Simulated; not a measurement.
# CsSnI3: what the settings do to the optical spectrum

Settings are changed, step by step, from a base run on CsSnI3. The cell comes from an older database entry, whose edges can differ from later determinations, mostly by under a per cent.

Method: DFT, PBE, plane-wave PAW, default files, scalar-relativistic, independent-particle optical response without local fields.

The database entry behind the starting cell lists a temperature of 500 K, so it need not match the best structure at ambient conditions.

## 1. The structure

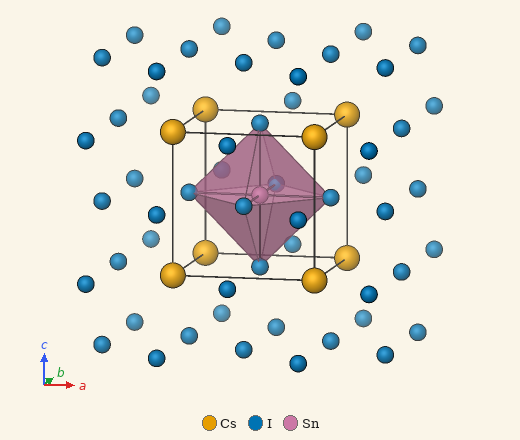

The cell as given, slightly off an axis (caesium orange, iodine blue, tin pink). Some periodic images of atoms are drawn too.

## 2. Spectrum

With the density converged, the vertical transitions are summed over the zone.

input.yaml

```yaml
crystal:
  lattice:
    - [6.2057, 0.0, 0.0]
    - [0.0, 6.2057, 0.0]
    - [0.0, 0.0, 6.2057]
  atoms:
    - { symbol: Cs, position: [0.0, 0.0, 0.0] }
    - { symbol: I, position: [0.5, 0.5, 0.0] }
    - { symbol: I, position: [0.5, 0.0, 0.5] }
    - { symbol: I, position: [0.0, 0.5, 0.5] }
    - { symbol: Sn, position: [0.5, 0.5, 0.5] }
kpoints:
  mp_grid: { grid: [4, 4, 4] }
scf:
  occupations: { method: fixed }
hamiltonian:
  xc: pbe
  pseudopotentials: { kind: paw }
output:
  optics:
    e_range: [0, 14]
    de: 0.05
    sigma: 0.1
    nscf_kmesh: { grid: [4, 4, 4] }
    bands: { spectra_wanted_up_to: 14 }
```

Command:

```console
$ dft run input.yaml --threads 4 --pin off --max-ram 8192MiB --backend cpu --events-out ev --progress --plain --runs-dir out
```

Numbers of over 12 decimals in the logs are rounded to 6 here.

What it wrote:

```text
[...]
Crystal: 5 atoms, lattice volume = 238.986 Å³
Basis set: ecut = 420 eV, 4697 PW (Γ)
Bands: 45, of which v1, the nominal top of the filled ones, is band 37 counted from 1 (36 counted from 0)
[...]
Space group: Pm-3m (ITA 221), of the structure as read, at distance tolerance 6.2e-5 Å
k-points: 10 of 64
[...]
preconditioner: auto → Resta (q_TF=auto, 2.244 Å⁻¹)  ε∞=3.0  [insulator: Δε(μ)=0.313 eV  Ē_g=9.688 eV  n_scr=32 (ndim 8)  ℏωp=13.6 eV  f_vac=0.147  ε∞_Penn≈3.0]
[...]
SCF 1 converged in 9 iterations: F = -34238.399599 eV  dr2 = 3.86e-12
[...]
SCF converged after 9 iterations
Free energy (F): -34238.399599 eV
[...]
Fermi energy:    5.314252 eV
[...]
(head of the table of spectra)
# eps_inf(xx yy zz) = 9.985214 9.985214 9.985214
# eps_inf_bands = all
# eps_inf_summed_bands(xx yy zz) = 9.924438 9.924438 9.924438
# eps_inf_completed(xx yy zz) = 9.985214 9.985214 9.985214
# k_sum = mesh_cells
# eps2_relative_error = 0.0023
# eps_inf_relative_error = 0.0038
# f_sum_n_eff(xx yy zz) = 41.870691 41.870691 41.870691 of n_electrons = 74.000000
# f_sum_n_eff_momentum_only(xx yy zz) = 31.205646 31.205646 31.205646
# n_bands = 105
# n_bands_set_by = photon_energy
# valid_up_to_ev = 20.336885
# evaluated_top_ev = 66.500000
# all_electron_strengths = true
# band_completion = completed
# lanczos_steps = 6
# wanted_up_to_ev = 14.000000
# change_inside_cells = 0.0001 (estimated)
```

Wall time 75 s (4 threads of Intel Xeon at 2.50GHz (Skylake/Cascade Lake), shared host); peak memory 1.7 GiB; 4.7 min of CPU time.

This step gave:

```
electronic dielectric constant ε∞, mean over x, y and z (by symmetry where fewer were run)                                                          : 9.985
absorption onset, first axis (α over 10⁴ cm⁻¹, or the direct gap if that lies higher)                                                               : 0.4411 eV
main peak of Im epsilon, first axis                                                                                                                 : 2.533 eV
photocurrent from vertical transitions in a film 500 nm thick on a perfect mirror (two passes), AM1.5G, no front reflection, all carriers collected : 65.95 mA/cm²
least direct gap on the mesh                                                                                                                        : 0.3067 eV
bands summed                                                                                                                                        : 105
spectra valid up to                                                                                                                                 : 20.34 eV
program's estimate of the k-sum error in Im epsilon                                                                                                 : 0.23 %
electrons in the f-sum                                                                                                                              : 41.87
```

The Im ε, any direction has structure finer than the step of the table below, so its rows give means over 1 eV, whole bins alone (the curve runs from 0 to 14 eV). Peaks (eV: height): 2.5: 8.55, 6.1: 5.92, 8.2: 4.49, 13.3: 2.39.

Im ε, any direction against photon energy; means over each step:

```csv
photon energy (eV),"Im ε, any direction"
1,3.49
2,7.81
3,5.67
4,2.76
5,2.19
6,4.88
7,3.38
8,3.51
9,2.54
10,1.62
11,1.19
12,1.04
13,1.79
```

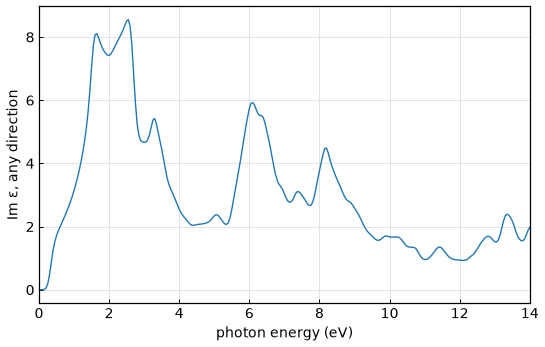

Im ε, any direction, plotted against photon energy.

## 3. Scissors of 0.4 eV

A scissors shift moves all empty bands up rigidly, as a cheap stand-in for the quasiparticle correction.

Changes to input.yaml since step 2:

```diff
@@ -23,2 +23,3 @@
     sigma: 0.1
+    scissors: 0.4
     nscf_kmesh: { grid: [4, 4, 4] }
```

What it wrote:

```text
[...]
Crystal: 5 atoms, lattice volume = 238.986 Å³
Basis set: ecut = 420 eV, 4697 PW (Γ)
Bands: 45, of which v1, the nominal top of the filled ones, is band 37 counted from 1 (36 counted from 0)
[...]
k-points: 10 of 64
[...]
SCF 1 converged in 9 iterations: F = -34238.399599 eV  dr2 = 3.86e-12
[...]
SCF converged after 9 iterations
Free energy (F): -34238.399599 eV
[...]
Fermi energy:    5.314252 eV
[...]
(head of the table of spectra)
# eps_inf(xx yy zz) = 8.392003 8.392003 8.392003
# eps_inf_bands = all
# eps_inf_summed_bands(xx yy zz) = 8.328121 8.328121 8.328121
# eps_inf_completed(xx yy zz) = 8.392003 8.392003 8.392003
# k_sum = mesh_cells
# eps2_relative_error = 0.0023
# eps_inf_relative_error = 0.0039
# f_sum_n_eff(xx yy zz) = 40.728502 40.728502 40.728502 of n_electrons = 74.000000
# f_sum_n_eff_momentum_only(xx yy zz) = 30.945760 30.945760 30.945760
# n_bands = 101
# n_bands_set_by = photon_energy
# valid_up_to_ev = 20.068271
# evaluated_top_ev = 66.200000
# all_electron_strengths = true
# band_completion = completed
# lanczos_steps = 6
# wanted_up_to_ev = 14.000000
# change_inside_cells = 0.0002 (estimated)
```

It took 71 s on 4 threads; peak memory 1.6 GiB; 4.4 min of CPU time.

Read-outs, printed or worked out from the files:

```
electronic dielectric constant ε∞, mean over x, y and z (by symmetry where fewer were run)                                                          : 8.392
absorption onset, first axis (α over 10⁴ cm⁻¹, or the direct gap if that lies higher)                                                               : 0.7468 eV
main peak of Im epsilon, first axis                                                                                                                 : 2.933 eV
centre of weight of the strongest loss peak in the window                                                                                           : 11.55 eV
photocurrent from vertical transitions in a film 500 nm thick on a perfect mirror (two passes), AM1.5G, no front reflection, all carriers collected : 57.48 mA/cm²
least direct gap on the mesh                                                                                                                        : 0.7067 eV
bands summed                                                                                                                                        : 101
spectra valid up to                                                                                                                                 : 20.07 eV
electrons in the f-sum                                                                                                                              : 40.73
```

The Im ε has structure finer than the step of the table below, so its rows give means over 1 eV, whole bins alone (the curve runs from 0 to 14 eV). Peaks (eV: height): base run 2.5: 8.55, 6.1: 5.92, 8.2: 4.49, 13.3: 2.39; scissors of 0.4 eV 3.0: 8.55, 6.5: 5.92, 8.6: 4.49, 13.8: 2.39.

The runs together. Im ε against photon energy; means over each step:

```csv
photon energy (eV),base run,scissors of 0.4 eV
1,3.49,1.79
2,7.81,6.56
3,5.67,6.85
4,2.76,3.92
5,2.19,2.16
6,4.88,3.55
7,3.38,4.42
8,3.51,3.06
9,2.54,3.37
10,1.62,1.79
11,1.19,1.34
12,1.04,1.10
13,1.79,1.36
```

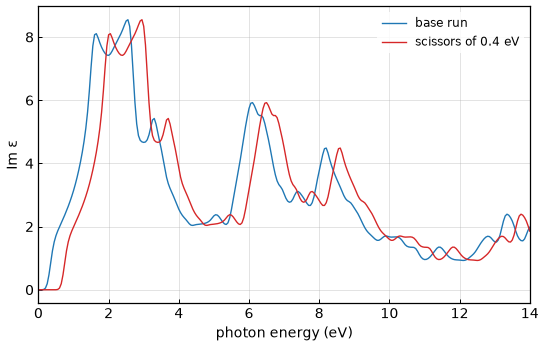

Im ε, plotted against photon energy.

ε∞ goes from 9.99 to 8.39, the least direct gap goes from 0.307 to 0.707 eV, the onset goes from 0.441 to 0.747 eV and the main peak goes from 2.53 to 2.93 eV, at about the same cost.

## 4. Scissors of 0.8 eV

The gap is opened by hand; the transitions move up and the static response falls.

Changes to input.yaml since step 3:

```diff
@@ -23,3 +23,3 @@
     sigma: 0.1
-    scissors: 0.4
+    scissors: 0.8
     nscf_kmesh: { grid: [4, 4, 4] }
```

What it wrote:

```text
[...]
Crystal: 5 atoms, lattice volume = 238.986 Å³
Basis set: ecut = 420 eV, 4697 PW (Γ)
Bands: 45, of which v1, the nominal top of the filled ones, is band 37 counted from 1 (36 counted from 0)
[...]
k-points: 10 of 64
[...]
SCF 1 converged in 9 iterations: F = -34238.399599 eV  dr2 = 3.86e-12
[...]
SCF converged after 9 iterations
Free energy (F): -34238.399599 eV
[...]
Fermi energy:    5.314252 eV
[...]
(head of the table of spectra)
# eps_inf(xx yy zz) = 7.427535 7.427535 7.427535
# eps_inf_bands = all
# eps_inf_summed_bands(xx yy zz) = 7.364157 7.364157 7.364157
# eps_inf_completed(xx yy zz) = 7.427535 7.427535 7.427535
# k_sum = mesh_cells
# eps2_relative_error = 0.0023
# eps_inf_relative_error = 0.0039
# f_sum_n_eff(xx yy zz) = 40.728502 40.728502 40.728502 of n_electrons = 74.000000
# f_sum_n_eff_momentum_only(xx yy zz) = 30.945760 30.945760 30.945760
# n_bands = 101
# n_bands_set_by = photon_energy
# valid_up_to_ev = 20.468271
# evaluated_top_ev = 66.600000
# all_electron_strengths = true
# band_completion = completed
# lanczos_steps = 6
# wanted_up_to_ev = 14.000000
# change_inside_cells = 0.0002 (estimated)
```

It took 67 s on 4 threads; peak memory 1.6 GiB.

Numbers from this step:

```
electronic dielectric constant ε∞, mean over x, y and z (by symmetry where fewer were run)                                                          : 7.428
absorption onset, first axis (α over 10⁴ cm⁻¹, or the direct gap if that lies higher)                                                               : 1.109 eV
main peak of Im epsilon, first axis                                                                                                                 : 3.333 eV
photocurrent from vertical transitions in a film 500 nm thick on a perfect mirror (two passes), AM1.5G, no front reflection, all carriers collected : 43.06 mA/cm²
least direct gap on the mesh                                                                                                                        : 1.107 eV
spectra valid up to                                                                                                                                 : 20.47 eV
```

The Im ε has structure finer than the step of the table below, so its rows give means over 1 eV, whole bins alone (the curve runs from 0 to 14 eV). Peaks (eV: height): base run 2.5: 8.55, 6.1: 5.92, 8.2: 4.49, 13.3: 2.39; scissors of 0.8 eV 3.4: 8.55, 6.9: 5.92, 9.0: 4.49.

The runs together. Table of Im ε by photon energy; means over each step:

```csv
photon energy (eV),base run,scissors of 0.8 eV
1,3.49,0.657
2,7.81,4.66
3,5.67,7.85
4,2.76,4.82
5,2.19,2.40
6,4.88,2.41
7,3.38,5.14
8,3.51,3.05
9,2.54,3.60
10,1.62,2.21
11,1.19,1.57
12,1.04,1.16
13,1.79,1.10
```

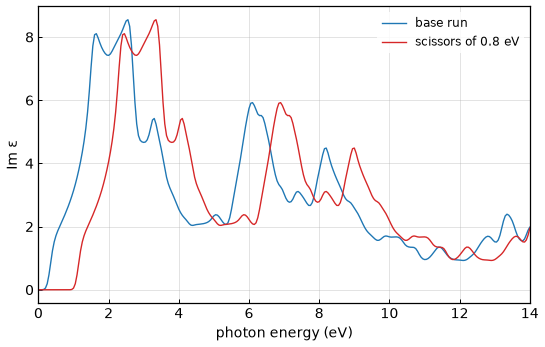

Im ε against photon energy.

ε∞ goes from 9.99 to 7.43, the least direct gap goes from 0.307 to 1.11 eV, the onset goes from 0.441 to 1.11 eV and the main peak goes from 2.53 to 3.33 eV, at about the same cost.

## 5. Scissors of 1.2 eV

Changes to input.yaml since step 4:

```diff
@@ -23,3 +23,3 @@
     sigma: 0.1
-    scissors: 0.8
+    scissors: 1.2
     nscf_kmesh: { grid: [4, 4, 4] }
```

What it wrote:

```text
[...]
Crystal: 5 atoms, lattice volume = 238.986 Å³
Basis set: ecut = 420 eV, 4697 PW (Γ)
Bands: 45, of which v1, the nominal top of the filled ones, is band 37 counted from 1 (36 counted from 0)
[...]
k-points: 10 of 64
[...]
SCF 1 converged in 9 iterations: F = -34238.399599 eV  dr2 = 3.86e-12
[...]
SCF converged after 9 iterations
Free energy (F): -34238.399599 eV
[...]
Fermi energy:    5.314252 eV
[...]
(head of the table of spectra)
# eps_inf(xx yy zz) = 6.740567 6.740567 6.740567
# eps_inf_bands = all
# eps_inf_summed_bands(xx yy zz) = 6.674284 6.674284 6.674284
# eps_inf_completed(xx yy zz) = 6.740567 6.740567 6.740567
# k_sum = mesh_cells
# eps2_relative_error = 0.0024
# eps_inf_relative_error = 0.0038
# f_sum_n_eff(xx yy zz) = 39.738307 39.738307 39.738307 of n_electrons = 74.000000
# f_sum_n_eff_momentum_only(xx yy zz) = 30.679970 30.679970 30.679970
# n_bands = 97
# n_bands_set_by = photon_energy
# valid_up_to_ev = 19.635678
# evaluated_top_ev = 66.400000
# all_electron_strengths = true
# band_completion = completed
# lanczos_steps = 7
# wanted_up_to_ev = 14.000000
# change_inside_cells = 0.0003 (estimated)
```

Elapsed: 70 s, on 4 threads; peak memory 1.6 GiB.

Numbers from this step:

- electronic dielectric constant ε∞, mean over x, y and z (by symmetry where fewer were run): 6.741
- absorption onset, first axis (α over 10⁴ cm⁻¹, or the direct gap if that lies higher): 1.507 eV
- main peak of Im epsilon, first axis: 3.733 eV
- photocurrent from vertical transitions in a film 500 nm thick on a perfect mirror (two passes), AM1.5G, no front reflection, all carriers collected: 28.30 mA/cm²
- least direct gap on the mesh: 1.507 eV
- bands summed: 97
- spectra valid up to: 19.64 eV
- program's estimate of the k-sum error in Im epsilon: 0.24 %
- electrons in the f-sum: 39.74

The Im ε has structure finer than the step of the table below, so its rows give means over 0.5 eV, whole bins alone (the curve runs from 0 to 14 eV). Peaks (eV: height): base run 2.55: 8.55, 6.10: 5.92, 8.20: 4.49, 13.35: 2.39; scissors of 1.2 eV 3.75: 8.55, 7.30: 5.92, 9.40: 4.49.

The runs together. The Im ε by photon energy; means over each step:

```csv
photon energy (eV),base run,scissors of 1.2 eV
0.5,1.53,0
1.0,3.21,0
1.5,6.67,0.698
2.0,7.59,2.53
2.5,7.96,5.01
3.0,4.93,7.71
3.5,4.40,8.01
4.0,2.61,5.97
4.5,2.07,4.94
5.0,2.25,3.14
5.5,2.75,2.16
6.0,5.39,2.17
6.5,4.87,2.28
7.0,3.08,4.46
7.5,2.92,5.51
8.0,3.69,3.63
8.5,3.53,2.94
9.0,2.55,3.05
9.5,1.73,4.02
10.0,1.67,2.88
10.5,1.44,2.02
11.0,1.06,1.64
11.5,1.22,1.57
12.0,0.950,1.18
12.5,1.31,1.19
13.0,1.68,1.01
13.5,2.06,1.07
```

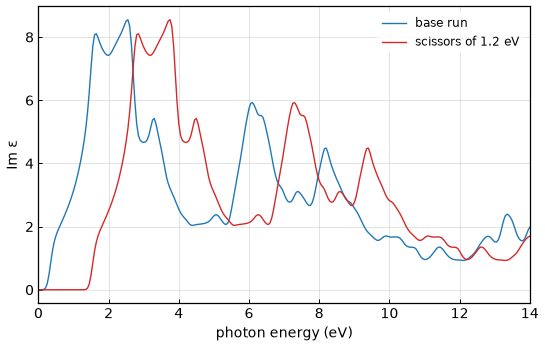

Im ε against photon energy.

ε∞ goes from 9.99 to 6.74, the least direct gap goes from 0.307 to 1.51 eV, the onset goes from 0.441 to 1.51 eV and the main peak goes from 2.53 to 3.73 eV, at about the same cost.

## 6. Scissors of 1.6 eV

Changes to input.yaml since step 5:

```diff
@@ -23,3 +23,3 @@
     sigma: 0.1
-    scissors: 1.2
+    scissors: 1.6
     nscf_kmesh: { grid: [4, 4, 4] }
```

What it wrote:

```text
[...]
Crystal: 5 atoms, lattice volume = 238.986 Å³
Basis set: ecut = 420 eV, 4697 PW (Γ)
Bands: 45, of which v1, the nominal top of the filled ones, is band 37 counted from 1 (36 counted from 0)
[...]
k-points: 10 of 64
[...]
SCF 1 converged in 9 iterations: F = -34238.399599 eV  dr2 = 3.86e-12
[...]
SCF converged after 9 iterations
Free energy (F): -34238.399599 eV
[...]
Fermi energy:    5.314252 eV
[...]
(head of the table of spectra)
# eps_inf(xx yy zz) = 6.214544 6.214544 6.214544
# eps_inf_bands = all
# eps_inf_summed_bands(xx yy zz) = 6.147868 6.147868 6.147868
# eps_inf_completed(xx yy zz) = 6.214544 6.214544 6.214544
# k_sum = mesh_cells
# eps2_relative_error = 0.0024
# eps_inf_relative_error = 0.0038
# f_sum_n_eff(xx yy zz) = 39.498923 39.498923 39.498923 of n_electrons = 74.000000
# f_sum_n_eff_momentum_only(xx yy zz) = 30.605069 30.605069 30.605069
# n_bands = 96
# n_bands_set_by = photon_energy
# valid_up_to_ev = 19.678183
# evaluated_top_ev = 66.400000
# all_electron_strengths = true
# band_completion = completed
# lanczos_steps = 7
# wanted_up_to_ev = 14.000000
# change_inside_cells = 0.0003 (estimated)
```

Elapsed: 70 s, on 4 threads; peak memory 1.7 GiB.

This step gave:

- electronic dielectric constant ε∞, mean over x, y and z (by symmetry where fewer were run): 6.215
- absorption onset, first axis (α over 10⁴ cm⁻¹, or the direct gap if that lies higher): 1.907 eV
- main peak of Im epsilon, first axis: 4.133 eV
- photocurrent from vertical transitions in a film 500 nm thick on a perfect mirror (two passes), AM1.5G, no front reflection, all carriers collected: 16.62 mA/cm²
- least direct gap on the mesh: 1.907 eV
- bands summed: 96
- spectra valid up to: 19.68 eV
- electrons in the f-sum: 39.50

The Im ε has structure finer than the step of the table below, so its rows give means over 1 eV, whole bins alone (the curve runs from 0 to 14 eV). Peaks (eV: height): base run 2.5: 8.55, 6.1: 5.92, 8.2: 4.49, 13.3: 2.39; scissors of 1.6 eV 4.2: 8.55, 7.7: 5.92, 9.8: 4.49.

The runs together. The Im ε by photon energy; means over each step:

```csv
photon energy (eV),base run,scissors of 1.6 eV
1,3.49,0
2,7.81,1.16
3,5.67,5.70
4,2.76,7.40
5,2.19,4.35
6,4.88,2.21
7,3.38,2.88
8,3.51,4.94
9,2.54,2.92
10,1.62,3.60
11,1.19,1.97
12,1.04,1.48
13,1.79,1.11
```

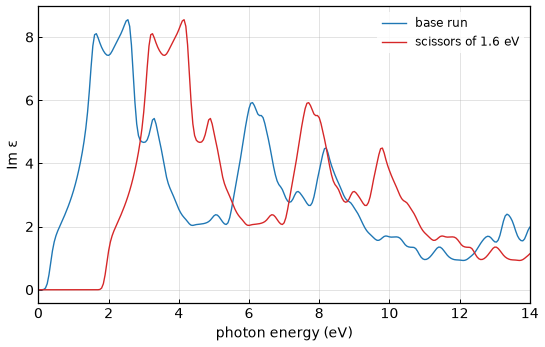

Im ε, plotted against photon energy.

ε∞ goes from 9.99 to 6.21, the least direct gap goes from 0.307 to 1.91 eV, the onset goes from 0.441 to 1.91 eV and the main peak goes from 2.53 to 4.13 eV, at about the same cost.

[end of part 1 of 2]

[Logs are printed without paths, hosts, clocks, repeated set-up lines and the standing remarks that a program may print on its own settings, such as how far it seeks lower states.]

[Hosts, paths, dates, database ids (printed as entryN), source tags and the programs' standing remarks are cut or masked in the printed files.]
